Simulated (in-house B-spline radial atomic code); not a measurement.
A free Ho atom in the configuration [Xe] 4f11 6s2 (high spin). All runs are non-relativistic, spin-polarised and spherical, computed with an in-house B-spline radial code. Wanted, and plotted below: the eigenvalue (eV) of the 6s up orbital by 6 methods.

The deepest is LC-wPBE (−5.57) and the shallowest TPSSh (−3.74), a spread of 1.82 eV. In order (eV): LC-wPBE (−5.57), M06-2X (−4.66), r2SCAN0 (−4.10), PBE0 (−4.05), B97-1 (−3.89), TPSSh (−3.74).

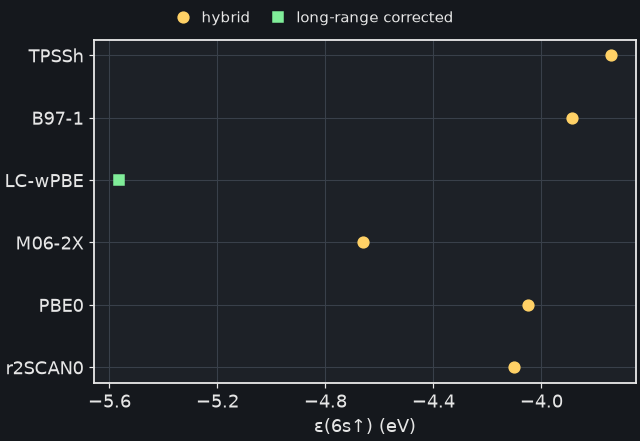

Time and hardware: 6 timed runs behind this needed 0.64 to 5.3 s of wall time each (median 0.78 s), on one thread (processor not recorded).
